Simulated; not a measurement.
Single-point calculation, with input and output: YbAl₃

System: YbAl₃ (Pm-3m, 4 atoms in the cell).
Method: DFT PBE+U, scalar-relativistic, plane waves, PAW, Ueff = 6 eV on Yb f, no spin polarisation.

The structure derives from a Materials Project entry. Figures and captions count atoms from 1; the log counts them from 0 in places.

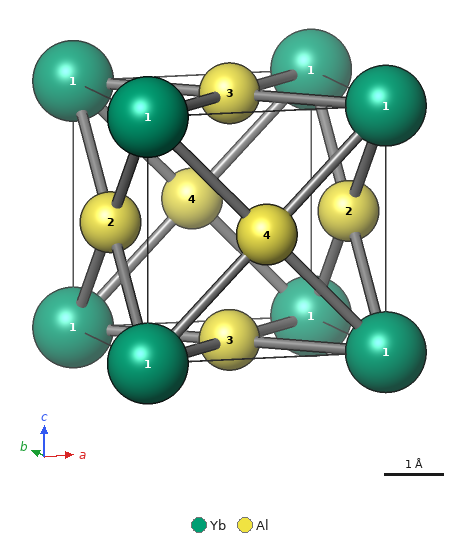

*The structure as given in the input (ball-and-stick view of the cell of the calculation, seen slightly off an axis; atoms are numbered from 1 in the order of the input).*

**Key numbers**

- outcome: converged
- space group (tolerance 0.01 Å): Pm-3m (221)
- electrons treated: 33
- free energy: −15408.1744 eV
- Fermi energy: 9.318 eV
- gap on the k-point mesh: none (metallic)
- pressure: −1.44 GPa
- largest force (length of the vector): under 0.001 eV/Å
- hardware: 4 threads of Arm Neoverse V1, 24 GiB of memory available, shared host
- wall time: 2.9 s (CPU time 11 s)
- peak memory: 0.5 GiB

**Remarks**

DFT+U on an f shell has many self-consistent states, and spin–orbit coupling is left out here.

**Input**
```yaml
crystal:
  lattice:
    - [4.2921, 0.0, 0.0]
    - [0.0, 4.2921, 0.0]
    - [0.0, 0.0, 4.2921]
  atoms:
    - { symbol: Yb, position: [0.0, 0.0, 0.0] }
    - { symbol: Al, position: [0.0, 0.5, 0.5] }
    - { symbol: Al, position: [0.5, 0.5, 0.0] }
    - { symbol: Al, position: [0.5, 0.0, 0.5] }
basis:
  ecutwfc: 420
  ecutrho_ratio: 4
kpoints:
  mp_grid: { grid: [10, 10, 10] }
hamiltonian:
  xc: pbe
  hubbard: { sites: [{ species: Yb, l: f, u_eff: 6.0 }] }
scf:
  occupations: { method: gaussian, width: 0.05 }
output:
  forces: true
  stress: true
  eigenvalues: true
  populations: true
  hubbard: { sites: [{ species: Yb, l: f }] }
```

Launched with:
```bash
dft run input.yaml --threads 4 --pin off --max-ram 10240MiB --backend cpu --events-out ev --progress --plain --runs-dir out
```

**What the program printed**
```
Yb: projections on atomic orbitals take those of the free atom [Kr 4d10] 4f14 5s2 5p6 5d0 6s2, of charge +0.00 (hamiltonian.pseudopotentials.projection_atoms); the dataset's partial waves leave at most 1.5e-4 of an orbital's norm unspanned inside its sphere
Al: projections on atomic orbitals take those of the free atom [Ne] 3s2 3p1, of charge +0.00 (hamiltonian.pseudopotentials.projection_atoms); the dataset's partial waves leave at most 3.3e-8 of an orbital's norm unspanned inside its sphere
Engine: dft, aarch64-unknown-linux-gnu
Pseudopotentials: kind: paw
Pseudopotential: Yb, paw, valence charge 24, recommended cutoff 420 eV (normal), Yb.paw
Pseudopotential: Al, paw, valence charge 3, recommended cutoff 420 eV (normal), Al.paw
Functional definition: PBE
  parameter kappa = 0.804
  parameter beta = 0.06672455060314922
  exchange = pbe_x(kappa = kappa, mu = beta*pi^2/3)
  correlation = pbe_c(beta = beta)
Crystal: 4 atoms, lattice volume = 79.070 Å³
Basis set: ecut = 420 eV, 1551 PW (Γ), exchange–correlation on 60×60×60 points (8 copies of the dense FFT grid, shifted against one another)
Bands: 21, of which v1, the nominal top of the filled ones, is band 17 counted from 1 (16 counted from 0)
Symmetry: 48 space group operations
Space group: Pm-3m (ITA 221), of the structure as read, at distance tolerance 4.3e-5 Å
k-points: 56 of 1000
Non-local potential: Yb, projectors of the file, l = 0: 3, l = 1: 2, l = 2: 2, l = 3: 3
Non-local potential: Al, projectors of the file, l = 0: 2, l = 1: 2, l = 2: 1
PAW form: soft (Blöchl's): semilocal exchange-correlation on the pseudo side does not see the compensation charge
PAW one-centre angular grid: Yb, 590 points (default); XC on 64 Gauss nodes
PAW one-centre angular grid: Al, 110 points (default); XC on 64 Gauss nodes
Initial density: superposition of atomic densities (chi_scale 0.1, normalization cell)
Initial wavefunctions: pseudopotential atomic-orbital guess
Functional: x = pbe(κ = 0.804, μ = 0.2195149727645171), c = pbe(β = 0.06672455060314922)
iter 1 solved again at ethr=2.64e-3 eV; its pass at ethr=3.10e-3 eV (dr2=8.70e-1 eV) is discarded
SCF iter   1: F=—  HF=-15408.368859 eV  |F-HF|=—  |Δ(HF+E_count)|=         —  Δρ=2.44e-2  dr2=8.65e-1  ethr=2.64e-3  ⟨swp⟩=1.0  Hψ=7690  notcnv=0
preconditioner: auto → Kerker (q_TF=auto, 2.359 Å⁻¹)  [metal: Δε(μ)=0.014 eV  Ē_g=9.171 eV  σ=0.050 eV  W_gap=0.15  n_scr=18 (ndim 8)  ℏωp=23.3 eV  f_vac=0.000  D(μ)=3.17/eV (n_scr^D=26)]
SCF iter   2: F=—  HF=-15408.339449 eV  |F-HF|=—  |Δ(HF+E_count)|=   2.94e-2  Δρ=2.07e-2  dr2=3.35e-1  ethr=2.62e-3  ⟨swp⟩=3.1  Hψ=2110  notcnv=0
SCF iter   3: F=—  HF=-15408.327663 eV  |F-HF|=—  |Δ(HF+E_count)|=   1.18e-2  Δρ=2.19e-2  dr2=4.94e-1  ethr=1.01e-3  ⟨swp⟩=3.4  Hψ=3147  notcnv=0  defer=24
SCF iter   4: F=—  HF=-15408.192517 eV  |F-HF|=—  |Δ(HF+E_count)|=   1.35e-1  Δρ=6.51e-3  dr2=5.95e-2  ethr=1.01e-3  ⟨swp⟩=2.9  Hψ=2515  notcnv=0  defer=26
SCF iter   5: F=—  HF=-15408.175831 eV  |F-HF|=—  |Δ(HF+E_count)|=   1.67e-2  Δρ=5.78e-3  dr2=2.33e-2  ethr=1.80e-4  ⟨swp⟩=3.1  Hψ=2308  notcnv=0  defer=26
SCF iter   6: F=—  HF=-15408.176836 eV  |F-HF|=—  |Δ(HF+E_count)|=   1.00e-3  Δρ=4.95e-3  dr2=1.70e-2  ethr=7.07e-5  ⟨swp⟩=1.2  Hψ=1630  notcnv=0  defer=26
SCF iter   7: F=—  HF=-15408.175081 eV  |F-HF|=—  |Δ(HF+E_count)|=   1.75e-3  Δρ=2.09e-3  dr2=3.26e-3  ethr=5.16e-5  ⟨swp⟩=1.0  Hψ=1153  notcnv=0  defer=26
SCF iter   8: F=—  HF=-15408.174394 eV  |F-HF|=—  |Δ(HF+E_count)|=   6.87e-4  Δρ=1.24e-4  dr2=1.56e-5  ethr=9.87e-6  ⟨swp⟩=2.2  Hψ=1700  notcnv=0  defer=26
SCF iter   9: F=—  HF=-15408.174403 eV  |F-HF|=—  |Δ(HF+E_count)|=   8.76e-6  Δρ=4.53e-5  dr2=2.41e-6  ethr=4.73e-8  ⟨swp⟩=2.1  Hψ=2064  notcnv=0  defer=26
SCF iter  10: F=—  HF=-15408.174403 eV  |F-HF|=—  |Δ(HF+E_count)|=   3.68e-7  Δρ=1.70e-5  dr2=2.51e-7  ethr=7.31e-9  ⟨swp⟩=2.5  Hψ=1938  notcnv=0  defer=26
SCF iter  11: F=-15408.174403 eV  HF=-15408.174403 eV  |F-HF|=5.97e-10  |Δ(HF+E_count)|=   1.04e-8  Δρ=1.33e-6  dr2=1.83e-9  ethr=3.03e-10  ⟨swp⟩=8.9  Hψ=6562  notcnv=0
SCF 1 converged in 11 iterations: F = -15408.174403 eV  dr2 = 1.83e-9
  greatest PAW one-centre occupation: 0.996 electrons in one spin orbital (limit 2), on the Yb atom at site 0 (counted from 0), in its partial waves of l = 0
```

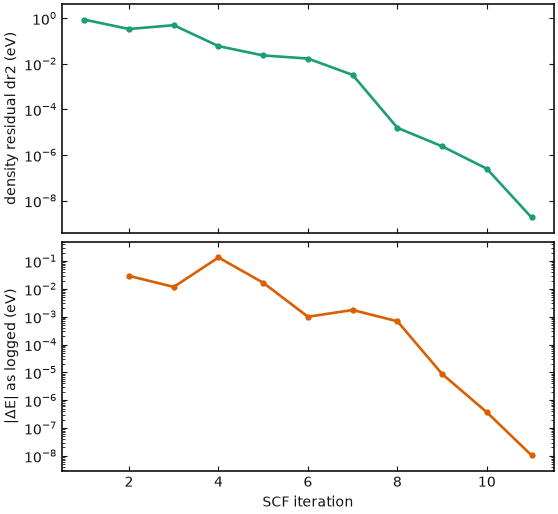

*Convergence of the self-consistent field: density residual dr2 and size of the energy change against the SCF iteration.*

The residual falls almost steadily, with no more than small rises.

```
SCF converged after 11 iterations
Free energy (F): -15408.174403 eV
Harris-Foulkes:  -15408.174403 eV  (|F-HF|=5.97e-10)
Internal energy: -15408.171746 eV  (E = F + TS)
E sigma→0 (E₀):  -15408.173074 eV
Entropy (-TS):   -0.002657 eV (-0.664 meV/atom)
Fermi energy:    9.317760 eV
--- Per-component energies (eV) ---
  E_band       = 12.386912
  E_kinetic    = 425.640295
  E_local      = -7294.965414  (includes V_loc(G=0)·N_el)
  E_nonlocal   = 581.145078
  E_hartree    = 3264.618585
  E_xc         = -283.184972
  E_vxc        = -291.223905  (∫ρ·V_xc dr)
  E_hubbard    = 0.403737  (on-site DFT+U / exact-exchange correction)
  E_vhub       = -40.784538  (the Hubbard potential's part of the band-sum identity)
  E_paw        = -8756.982327  (= ΣΔE_a)
  E_vpaw       = 103.340476  (= ΣTr[D̂ρ^β])
  E_aug_tail   = -0.000004  (compensation charges beyond the density's cutoff)
  E_ewald      = -3344.846724
  E_smearing   = -0.002657  (= −TS)
  E_closure    = 0.000000  (closes the sum)
  Σ components = -15408.174403   (vs F -15408.174403, Δ=0.00e0)
--- Forces (eV/Å), atoms counted from 1 ---
  atom   1  Yb    -0.00000000     0.00000000     0.00000000
  atom   2  Al     0.00000000    -0.00000000    -0.00000000
  atom   3  Al     0.00000000    -0.00000000     0.00000000
  atom   4  Al     0.00000000    -0.00000000    -0.00000000
  max |Σ_I F_I| component: 6.08e-31 eV/Å
--- Stress (GPa, compression-positive) ---
       -1.437088      -0.000000       0.000000
       -0.000000      -1.437088      -0.000000
        0.000000      -0.000000      -1.437088
  P = ⅓ Tr σ = -1.4371 GPa (-14.371 kbar)
--- Band table (eV; the first three rows and the last of 56) ---
  k-point 0: bands = ["-40.5723", "-13.0964", "-13.0964", "-13.0964", "0.3190", "7.1141", "7.1141", "7.4248", "7.4248", "7.4248", "7.6291", "7.6291", "7.6291", "7.6693", "8.4979", "8.4979", "8.4979", "11.0954", "12.4142", "12.4142", "12.4142"]
  k-point 1: bands = ["-40.5722", "-13.1030", "-13.0959", "-13.0959", "0.4113", "6.4681", "7.1662", "7.4404", "7.4404", "7.5615", "7.6311", "7.6311", "7.6498", "7.6669", "8.4846", "8.4846", "8.7892", "11.5082", "12.1137", "12.1137", "12.4684"]
  k-point 2: bands = ["-40.5720", "-13.1201", "-13.0944", "-13.0944", "0.6844", "5.4472", "7.2894", "7.4846", "7.4846", "7.5973", "7.6371", "7.6371", "7.6609", "7.7420", "8.4410", "8.4410", "9.3399", "11.6372", "11.6372", "12.2562", "12.4879"]
  k-point 55: bands = ["-40.5699", "-13.1442", "-13.1442", "-13.1442", "4.9501", "4.9501", "4.9501", "5.5521", "7.3280", "7.3280", "7.3280", "7.6938", "7.6938", "7.6938", "7.7887", "7.7887", "7.7887", "7.7956", "10.6964", "15.0175", "15.0175"]
Occupation matrices written to [file]
--- Löwdin populations: 4 sites ---
  site symbol       q [e]
     0     Yb     24.6796
     1     Al      2.7492
     2     Al      2.7492
     3     Al      2.7492
  spilling = 0.002209 (of n_electrons = 33.000000)
--- Occupation matrices: 1 shell (run DFT+U table (all-electron-ortho-atomic); ε = 5.79e-5) ---
  Yb0 f_4F: site group Oh (m-3m)
  Yb0 f_4F -      Tr n = 6.9320  λ = 0.987 0.987 0.987 0.992 0.993 0.993 0.993  [3× z(x2-y2) 0.33 (T2u 1.00) T2u(1.00) | xyz 1.00 (A2u 1.00) A2u(1.00) | 3× z3 0.33 (T1u 1.00) T1u(1.00)]
  Tr n, λ and their labels are of the run-group-symmetrised matrices; stabiliser: 96 of 96 elements of G0×{1,Θ} (closed), max defect 5.6e-15 at τ = 1.2e-5
```

**File populations.tsv**
```
# site	symbol	l	j	q
# orbitals = lowdin
# n_electrons = 33.000000
# spilling = 0.002209
# projection_atom_Yb: [Kr 4d10] 4f14 5s2 5p6 5d0 6s2
# projection_atom_Al: [Ne] 3s2 3p1
0	Yb	0_5S	-	1.943263
0	Yb	0_6S	-	0.341024
0	Yb	1_5P	-	5.966945
0	Yb	2_5D	-	2.534986
0	Yb	3_4F	-	13.893347
1	Al	0_3S	-	0.822855
1	Al	1_3P	-	1.926319
2	Al	0_3S	-	0.822855
2	Al	1_3P	-	1.926319
3	Al	0_3S	-	0.822855
3	Al	1_3P	-	1.926319
```
